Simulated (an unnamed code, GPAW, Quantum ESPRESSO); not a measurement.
# The (100) face of zinc-blende GaAs (slab Ga8As7): surface electronic structure, part 7 of 8

Wanted: the bands by layer, the work function or ionisation potential, and valence spectra of the (100) face of zinc-blende GaAs (slab Ga8As7).

unnamed code, Quantum ESPRESSO 7.5 and GPAW 26.7.0; DFT, PBE, plane-wave PAW, default files, scalar-relativistic (the session's first sound run).

So far, work function, upper face (eV): step 3 (relaxing the atoms, PBE) 4.71; step 4 (bands by layer, PBE) 4.72; step 7 (Quantum ESPRESSO: planar potential) 4.71.

### 10. The same cell in GPAW

This step: DFT, PBE, PAW datasets of GPAW, plane waves, scalar-relativistic (GPAW 26.7.0).

GPAW, with its own PAW datasets and plane waves, is a further check on the main run's cell.

run.py

```python
import json
import numpy as np
from ase import Atoms
from ase.parallel import paropen
from gpaw import GPAW, PW, FermiDirac, Mixer, MixerDif, setup_paths

atoms = Atoms(['Ga', 'As', 'Ga', 'As', 'Ga', 'As', 'Ga', 'As', 'Ga', 'As', 'Ga', 'As', 'Ga', 'As', 'Ga'],
              cell=[[3.99777, 0.0, 0.0], [-3.99777, 3.99777, 0.0], [0.0, 0.0, 32.78795]],
              scaled_positions=[[1.0, 1.0, 0.81344], [0.5, 1.0, 0.764165], [1.0, 0.5, 0.719898], [0.5, 0.5, 0.675268], [1.0, 1.0, 0.63093], [0.5, 1.0, 0.586216], [1.0, 0.5, 0.543108], [0.5, 0.5, 0.5], [1.0, 1.0, 0.456892], [0.5, 1.0, 0.413784], [1.0, 0.5, 0.36907], [0.5, 0.5, 0.324732], [1.0, 1.0, 0.280102], [0.5, 1.0, 0.235835], [1.0, 0.5, 0.18656]],
              pbc=(True, True, True))
params = dict(mode=PW(420),
              xc='PBE',
              kpts={'size': (14, 14, 1), 'gamma': True},
              occupations=FermiDirac(0.05),
              nbands=-20,
              maxiter=200,
              txt='gs.txt',
              mixer=Mixer(0.05, 8, 80))
atoms.calc = calc = GPAW(**params)
atoms.get_potential_energy()
ef = calc.get_fermi_level()
nk, ns = len(calc.get_ibz_k_points()), calc.get_number_of_spins()
out = dict(free=atoms.get_potential_energy(force_consistent=True), ef=ef, nel=calc.get_number_of_electrons(), cell=atoms.cell[:], frac=atoms.get_scaled_positions(wrap=False),
           eig=[[calc.get_eigenvalues(k, s) for k in range(nk)] for s in range(ns)], forces=atoms.get_forces(apply_constraint=False))
out['v'] = calc.get_electrostatic_potential().mean(axis=(0, 1))
out['site_potential'] = calc.get_atomic_electrostatic_potentials()
dos = calc.dos(shift_fermi_level=False)
e = ef + np.arange(-30, 12, 0.05)
out['e'], out['dos'] = e - ef, dos.raw_dos(e, width=0.15)
kpts = [[0.5, 0.0, 0.0], [0.45, 0.0, 0.0], [0.4, 0.0, 0.0], [0.35, 0.0, 0.0], ..., [0.416667, -0.416667, 0.0]]  # list cut here
bands = calc.fixed_density(kpts=kpts, symmetry='off', txt='bands.txt', convergence={'bands': -5})
out['band_e'] = [[bands.get_eigenvalues(k, s) for k in range(len(kpts))] for s in range(ns)]
bands.write('bands.gpw', mode='all')
with paropen('out.json', 'w') as f:
    json.dump(out, f, default=lambda a: a.tolist())
```

Command:

```sh
$ OMP_NUM_THREADS=1 mpirun -n 4 gpaw python run.py > run.log
```

Numbers of over 12 decimals in the logs are rounded to 6 here.

The program printed:

```text
__  _  _
 | _ |_)|_||  |
 |__||  | ||/\| - 26.7.0

units:  Angstrom and eV
cores:  4
OpenMP: True

Versions:

Paths:

Git-hashes:

OMP_NUM_THREADS: 1

Environment variables:
  GPAW_CPUPY:          False
  GPAW_DEBUG:          False
  GPAW_MPI_BACKEND:    cgpaw
  GPAW_MPI_OPTIONS:    None
  GPAW_NO_C_EXTENSION: False
  GPAW_NO_GPU_MPI:     False
  GPAW_TRACE:          False
  GPAW_USE_GPUS:       False

Input parameters:
  mode=PW(ecut=420.0),
  kpts=MonkhorstPack(size=(14, 14, 1), gamma=True),
  maxiter=200,
  mixer=Pulay(name='pulay', nmaxold=8, beta=0.05, weight=80, sigma=0.015, g_ss=None),
  nbands=-20,
  occupations=Occupations(name='fermi-dirac', width=0.05, fixmagmom=False),
  xc=XC(name='PBE')

Diagonalizing LCAO Hamiltonian
Converting LCAO to pw mode

              Ga

         As

                 Ga

            AsGa

         As

                 Ga

            AsGa

         As

                 Ga

            AsGa

         As

                 Ga

Atoms  # Å, Bohr magnetons
|    | symbol |         x |        y |         z |    initial magnetic moments |
|----|--------|-----------|----------|-----------|-----------------------------|
|  0 |     Ga |  0.000000 | 3.997770 | 26.671030 | ( 0.0000,  0.0000,  0.0000) |
|  1 |     As | -1.998885 | 3.997770 | 25.055404 | ( 0.0000,  0.0000,  0.0000) |
|  2 |     Ga |  1.998885 | 1.998885 | 23.603980 | ( 0.0000,  0.0000,  0.0000) |
|  3 |     As |  0.000000 | 1.998885 | 22.140653 | ( 0.0000,  0.0000,  0.0000) |
|  4 |     Ga |  0.000000 | 3.997770 | 20.686901 | ( 0.0000,  0.0000,  0.0000) |
|  5 |     As | -1.998885 | 3.997770 | 19.220821 | ( 0.0000,  0.0000,  0.0000) |
|  6 |     Ga |  1.998885 | 1.998885 | 17.807398 | ( 0.0000,  0.0000,  0.0000) |
|  7 |     As |  0.000000 | 1.998885 | 16.393975 | ( 0.0000,  0.0000,  0.0000) |
|  8 |     Ga |  0.000000 | 3.997770 | 14.980552 | ( 0.0000,  0.0000,  0.0000) |
|  9 |     As | -1.998885 | 3.997770 | 13.567129 | ( 0.0000,  0.0000,  0.0000) |
| 10 |     Ga |  1.998885 | 1.998885 | 12.101049 | ( 0.0000,  0.0000,  0.0000) |
| 11 |     As |  0.000000 | 1.998885 | 10.647297 | ( 0.0000,  0.0000,  0.0000) |
| 12 |     Ga |  0.000000 | 3.997770 |  9.183970 | ( 0.0000,  0.0000,  0.0000) |
| 13 |     As | -1.998885 | 3.997770 |  7.732546 | ( 0.0000,  0.0000,  0.0000) |
| 14 |     Ga |  1.998885 | 1.998885 |  6.116920 | ( 0.0000,  0.0000,  0.0000) |

Unit cell  # Å
| periodic |         x |        y |         z |   lengths |     angles |
|----------|-----------|----------|-----------|-----------|------------|
|      yes |  3.997770 | 0.000000 |  0.000000 |  3.997770 |  90.000000 |
|      yes | -3.997770 | 3.997770 |  0.000000 |  5.653701 |  90.000000 |
|      yes |  0.000000 | 0.000000 | 32.787950 | 32.787950 | 135.000000 |

Number of symmetries: 2
Symmetry operations  # r_c * U_cc + t_c -> r_c
|   | kind |            matrix            |
|---|------|------------------------------|
| 0 |  E   |  1, 0, 0,  0, 1, 0,  0, 0, 1 |
| 1 |  C2  | -1, 0, 0,  0,-1, 0,  0, 0, 1 |

BZ-sampling:
  Number of BZ points: 196
  Number of IBZ points: 100

  Monkhorst-Pack size: [14, 14, 1]
  Monkhorst-Pack shift: [0.035714, 0.035714, 0.0]

K-points  # in reciprocal-cell coordinates
|     |                                coordinates |     weight |
|-----|--------------------------------------------|------------|
|   0 | (  0.00000000,   0.00000000,   0.00000000) | 0.00510204 |
|   1 | (  0.00000000,   0.07142857,   0.00000000) | 0.01020408 |
|   2 | (  0.00000000,   0.14285714,   0.00000000) | 0.01020408 |
|   3 | (  0.00000000,   0.21428571,   0.00000000) | 0.01020408 |
|   4 | (  0.00000000,   0.28571429,   0.00000000) | 0.01020408 |
|   5 | (  0.00000000,   0.35714286,   0.00000000) | 0.01020408 |
|   6 | (  0.00000000,   0.42857143,   0.00000000) | 0.01020408 |
|   7 | (  0.00000000,   0.50000000,   0.00000000) | 0.00510204 |
|   8 | (  0.07142857,  -0.42857143,   0.00000000) | 0.01020408 |
|   9 | (  0.07142857,  -0.35714286,   0.00000000) | 0.01020408 |
| ... |                                            |            |
|  99 | (  0.50000000,   0.50000000,   0.00000000) | 0.00510204 |

Plane wave coefficients: 10311
Cutoff: 420.0 eV

Spin-components: 1 (collinear spins)
Bands:           49
Projectors:      75
Spin-degeneracy: 2
Datatype:        complex128

  Storage: CPU
  Wave functions: 804_462_400 bytes (201_115_600 per core)
  Projectors: 558_198_400 bytes (139_549_600 per core)

Parallelization:
  kpt:    4
  domain: 1
  band:   1

Density:
  Valence electrons: 59.0
  Components: 1
  Grid points: [ 20  27 160]
  Charge: 0.0  # |e|

Potential:
  Grid points: [ 20  27 160]

species:
  Ga:
    name:    Gallium
    Z:       31.0
    valence: 3
    core:    28
    charge:  0.0  # [|e|]
    file:    Ga.PBE.gz
    compensation charges:
      type: gauss
      rc: 0.37  # [Å]
      lmax: 2
    cutoffs:
      filter: 2.06  # [Å]
      core: 4.17  # [Å]
    projectors
    | kind |    occ | energy [eV] | rcut [Å] |
    |------|--------|-------------|----------|
    |   4s |  2.000 |      -8.945 |    1.164 |
    |   4p |  1.000 |      -2.580 |    1.164 |
    |    s |        |      18.266 |    1.164 |
    |    p |        |      24.631 |    1.164 |
    |    d |        |       0.000 |    1.164 |

    Using partial waves for Ga as LCAO basis

  As:
    name:    Arsenic
    Z:       33.0
    valence: 5
    core:    28
    charge:  0.0  # [|e|]
    file:    As.PBE.gz
    compensation charges:
      type: gauss
      rc: 0.33  # [Å]
      lmax: 2
    cutoffs:
      filter: 1.87  # [Å]
      core: 2.96  # [Å]
    projectors
    | kind |    occ | energy [eV] | rcut [Å] |
    |------|--------|-------------|----------|
    |   4s |  2.000 |     -14.487 |    1.058 |
    |   4p |  3.000 |      -5.196 |    1.058 |
    |    s |        |      12.725 |    1.058 |
    |    p |        |      22.016 |    1.058 |
    |    d |        |       0.000 |    1.058 |

    Using partial waves for As as LCAO basis

Reference energy: -853598.187433  # eV

eigensolver:
  PPCG
  Converge bands: occupied
  niter=2

density mixing:
  Pulay-Mixer
  Linear mixing parameters: 0.05
  Old densities: 8
  Fourier metric: weight=80, sigma=0.015

occupation numbers:
  Fermi-Dirac:
    width: 0.0500  # eV

poisson solver:
  ecut: 3360.0  # eV

xc functional:
  name: PBE with 2 nearest neighbor stencil

convergence criteria:
- Maximum [total energy] change in last 3 cyles: 0.0005 eV / valence electron
- Maximum integral of absolute [dens]ity change: 0.0001 electrons / valence electron
- Maximum integral of absolute [eigenst]ate change: 4e-08 eV^2 / valence electron
maximum number of iterations: 200

SCF iterations
|iter     |      energy | eigst |  dens |
|---------|-------------|-------|-------|
|iter:   1|  -58.723554 | -0.64 |       |
|iter:   2|  -58.585105 | -2.59 | -0.89 |
|iter:   3|  -58.063960 | -2.36 | -0.93 |
|iter:   4|  -57.992391 | -2.70 | -1.10 |
|iter:   5|  -57.986693 | -2.95 | -1.23 |
|iter:   6|  -57.966088c| -3.87 | -1.39 |
|iter:   7|  -57.952392 | -4.37 | -1.48 |
|iter:   8|  -57.959572c| -3.41 | -1.56 |
|iter:   9|  -57.945421c| -4.21 | -1.93 |
|iter:  10|  -57.938158c| -3.89 | -2.11 |
|iter:  11|  -57.937829c| -5.27 | -2.57 |
|iter:  12|  -57.937644c| -5.27 | -2.62 |
|iter:  13|  -57.937638c| -6.69 | -2.93 |
|iter:  14|  -57.937652c| -6.39 | -3.02 |
|iter:  15|  -57.937653c| -7.04 | -3.28 |
|iter:  16|  -57.937652c| -7.22 | -3.44 |
|iter:  17|  -57.937659c| -7.56c| -3.64 |
|iter:  18|  -57.937661c| -8.06c| -3.83 |
|iter:  19|  -57.937662c| -7.53c| -3.92 |
|iter:  20|  -57.937663c| -7.79c| -4.04c|

Converged in 20 steps
Energy contributions relative to reference atoms: (reference = -853598.187433)

Energy contributions:
  Kinetic:         167.125418
  Coulomb:        -149.556882
  Zero:              0.099749
  External:          0.000000
  Xc:              -75.574685
  Entropy:          -0.062524
  Spinorbit:         0.000000
  ----------------------------
  Free energy:     -57.968925
  Extrapolated:    -57.937663

dipole moment: (11.980864, -93.947314, -0.002202)  # |e|*Ang

Fermi level: 1.552
Eigenvalues  # (at kpt = [0.000, 0.000, 0.000])
| band index |      eig [eV] | occ [0-2] |
|------------|---------------|-----------|
|          0 |       -11.074 |     2.000 |
|        ... |               |           |
|         21 |         0.104 |     2.000 |
|         22 |         0.620 |     2.000 |
|         23 |         0.620 |     2.000 |
|         24 |         0.893 |     2.000 |
|         25 |         1.080 |     2.000 |
|         26 |         1.080 |     2.000 |
|         27 |         1.423 |     1.857 |
|         28 |         1.423 |     1.857 |
|         29 |         1.692 |     0.115 |
|         30 |         2.878 |     0.000 |
|         31 |         3.044 |     0.000 |
|         32 |         3.150 |     0.000 |
|         33 |         3.479 |     0.000 |
|         34 |         3.502 |     0.000 |
|         35 |         3.561 |     0.000 |
|         36 |         3.864 |     0.000 |
|        ... |               |           |
|         48 |         6.272 |     0.000 |

No gap
No difference between direct/indirect transitions

Forces  # eV/Ang
|       x |       y |        z |
|---------|---------|----------|
| 0.00000 | 0.00000 |  0.06298 |  # Ga   0
| 0.00000 | 0.00000 |  0.03196 |  # As   1
| 0.00000 | 0.00000 | -0.00606 |  # Ga   2
| 0.00000 | 0.00000 | -0.00034 |  # As   3
| 0.00000 | 0.00000 | -0.00001 |  # Ga   4
| 0.00000 | 0.00000 |  0.31417 |  # As   5
| 0.00000 | 0.00000 |  0.04378 |  # Ga   6
| 0.00000 | 0.00000 | -0.00012 |  # As   7
| 0.00000 | 0.00000 | -0.04377 |  # Ga   8
| 0.00000 | 0.00000 | -0.31429 |  # As   9
| 0.00000 | 0.00000 |  0.00007 |  # Ga  10
| 0.00000 | 0.00000 |  0.00035 |  # As  11
| 0.00000 | 0.00000 |  0.00615 |  # Ga  12
| 0.00000 | 0.00000 | -0.03177 |  # As  13
| 0.00000 | 0.00000 | -0.06264 |  # Ga  14

  Init:     7.148  # ╸
  Forces:   3.888  # ╸

Max RSS: 790.199  # MiB
```

Numbers from this step:

| Property | Result |
| --- | --- |
| free energy | -57.9689 eV |
| Fermi energy | 1.552 eV |
| work function, upper face | 4.712 eV |
| work function, lower face | 4.712 eV |
| DOS at the Fermi level | 7.322 states/eV/cell |

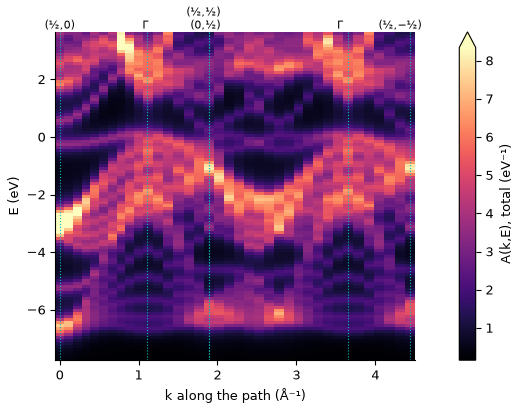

A(k,E), total over k along the path and E. Zero: Fermi level.

Peaks of A(k,E) at the labelled points: for each region the eleven nearest the zero at most, each over 6 % of that point's highest, and the highest may be left out; weight and spread sum the levels within three half widths or 0.3 eV, so near peaks share levels. Peaks of the spectral function, the first 40 of 141 rows:

| point | weight on | E (eV) | A (1/eV) | weight near the peak | rms spread of levels (eV) |
| --- | --- | --- | --- | --- | --- |
| (½,0) | total | -6.54 | 7.441 | 6 | 0.132 |
| (½,0) | total | -5.24 | 3.576 | 2 | 0 |
| (½,0) | total | -2.94 | 11.12 | 13 | 0.27 |
| (½,0) | total | -0.26 | 3.6 | 2 | 0 |
| (½,0) | total | 0.54 | 3.676 | 2 | 0.012 |
| (½,0) | total | 1.86 | 6.287 | 5 | 0.22 |
| (½,0) | total | 2.56 | 5.178 | 4 | 0.177 |
| (½,0) | total | 3.22 | 3.088 | 4 | 0.33 |
| (½,0) | total | 3.6 | 3.88 | 3 | 0.188 |
| (½,0) | top | -6.48 | 0.408 | 0.23 | 0.037 |
| (½,0) | top | -5.24 | 1.571 | 0.971 | 0 |
| (½,0) | top | -2.62 | 1.116 | 1.024 | 0.193 |
| (½,0) | top | -0.26 | 1.469 | 0.856 | 0 |
| (½,0) | top | 0.54 | 1.543 | 0.906 | 0.012 |
| (½,0) | top | 1.86 | 0.421 | 0.342 | 0.254 |
| (½,0) | top | 2.56 | 0.605 | 0.466 | 0.174 |
| (½,0) | top | 3.22 | 0.45 | 0.48 | 0.301 |
| (½,0) | top | 3.6 | 0.428 | 0.385 | 0.199 |
| (½,0) | middle | -6.8 | 2.605 | 1.725 | 0.075 |
| (½,0) | middle | -3.28 | 3.028 | 3.208 | 0.239 |
| (½,0) | middle | -2.9 | 2.366 | 3.337 | 0.259 |
| (½,0) | middle | 1.86 | 2.125 | 1.563 | 0.147 |
| (½,0) | middle | 2.56 | 0.752 | 0.43 | 0.16 |
| (½,0) | middle | 3.26 | 0.744 | 0.949 | 0.265 |
| (½,0) | middle | 3.6 | 1.089 | 0.858 | 0.184 |
| Γ | total | -2.56 | 5.096 | 5 | 0.254 |
| Γ | total | -2.18 | 5.794 | 7 | 0.294 |
| Γ | total | -1.88 | 6.725 | 7 | 0.289 |
| Γ | total | -1.46 | 5.266 | 7 | 0.388 |
| Γ | total | -0.9 | 5.399 | 7 | 0.383 |
| Γ | total | -0.5 | 5.978 | 7 | 0.309 |
| Γ | total | -0.14 | 5.339 | 6 | 0.271 |
| Γ | total | 1.56 | 5.188 | 6 | 0.258 |
| Γ | total | 1.96 | 6.63 | 7 | 0.312 |
| Γ | total | 2.4 | 5.86 | 9 | 0.379 |
| Γ | total | 2.74 | 5.936 | 7 | 0.297 |
| Γ | top | -5.64 | 0.405 | 0.215 | 0 |
| Γ | top | -4.86 | 0.359 | 0.192 | 0 |
| Γ | top | -3.92 | 0.311 | 0.163 | 0 |
| Γ | top | -2.86 | 0.326 | 0.163 | 0.074 |

The planar mean, electrostatic potential oscillates, so the rows of the table below give means over windows of 1.43 Å about each position, cut where the curve ends. Its maxima inside the range that stand out by 2 % of the span (Å: eV): 6.9: -1.10, 8.5: -1.97, 9.8: -2.04, 11.4: -2.21, 12.8: -2.11, 14.3: -2.60, 15.7: -2.64, 17.1: -2.64, 18.4: -2.60, 20.0: -2.11, 21.4: -2.21, 23.0: -2.04, 24.3: -1.97, 25.9: -1.10. Its first 14 minima: 6.1: -5.94, 7.7: -8.29, 9.2: -5.90, 10.7: -8.72, 12.1: -6.10, 13.5: -8.77, 15.0: -6.23, 16.4: -8.96, 17.8: -6.23, 19.3: -8.77, 20.7: -6.10, 22.1: -8.72, 23.6: -5.90, 25.1: -8.29.

From the Fermi level. Table of planar mean, electrostatic potential by z; means over each step:

| z (Å) | planar mean, electrostatic potential (eV) |
| --- | --- |
| 0.71 | 4.71 |
| 2.15 | 4.71 |
| 3.58 | 4.64 |
| 5.01 | 2.47 |
| 6.44 | -3.41 |
| 7.87 | -5.05 |
| 9.30 | -3.85 |
| 10.73 | -5.40 |
| 12.16 | -4.00 |
| 13.59 | -5.56 |
| 15.02 | -4.27 |
| 16.45 | -5.72 |
| 17.88 | -4.27 |
| 19.31 | -5.52 |
| 20.74 | -4.01 |
| 22.17 | -5.40 |
| 23.60 | -3.84 |
| 25.03 | -5.04 |
| 26.46 | -3.42 |
| 27.89 | 2.92 |
| 29.32 | 4.65 |
| 30.75 | 4.71 |
| 32.18 | 4.71 |

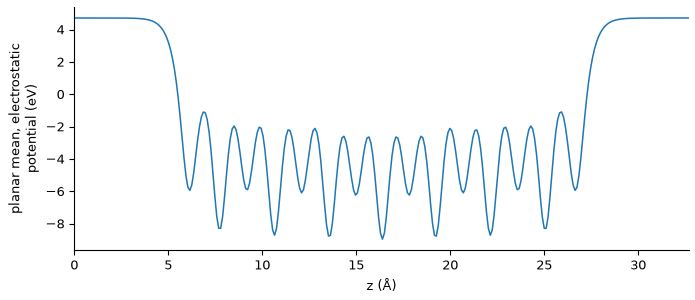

Planar mean, electrostatic potential, plotted against z.

The DOS has structure finer than the step of the table below, so its rows give means over 1 eV, whole bins alone (the curve runs from -13.9 to 3.2 eV). Peaks (eV: height): -10.5: 12.5, -6.4: 11.5, -4.7: 4.60, -2.1: 11.6, -0.1: 7.49, 0.6: 2.55, 2.6: 11.6.

The DOS by E, zero at the Fermi level; means over each step:

| E (eV) | DOS (states/eV/cell) |
| --- | --- |
| -13 | 0.122 |
| -12 | 2.51 |
| -11 | 8.20 |
| -10 | 3.17 |
| -9 | 0 |
| -8 | 0 |
| -7 | 1.65 |
| -6 | 7.89 |
| -5 | 3.91 |
| -4 | 3.47 |
| -3 | 8.66 |
| -2 | 10.2 |
| -1 | 5.90 |
| 0 | 4.55 |
| 1 | 1.85 |
| 2 | 6.85 |

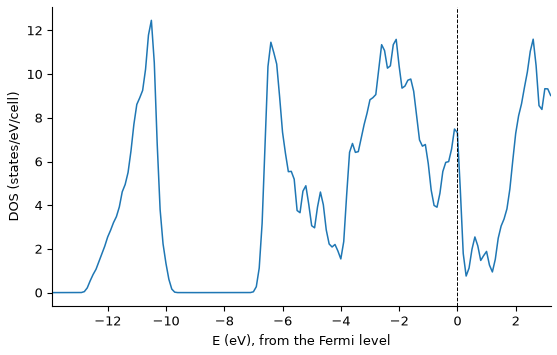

DOS against E.

Levels are drawn here with a half width of 0.2 eV, so heights of A(k,E) don't compare between steps with other widths.

(Continued in part 8 of 8.)

[Logs are printed without paths, hosts, clocks, repeated set-up lines and the standing remarks that a program may print on its own settings, such as how far it seeks lower states.]

[Hosts, paths, dates, database ids (printed as entryN), source tags and the programs' standing remarks are cut or masked in the printed files.]

[Maps of the electrostatic potential energy from the unnamed code leave out the sawtooth potential of an applied field or a dipole correction, so their vacuum need not be flat; work functions include it.]
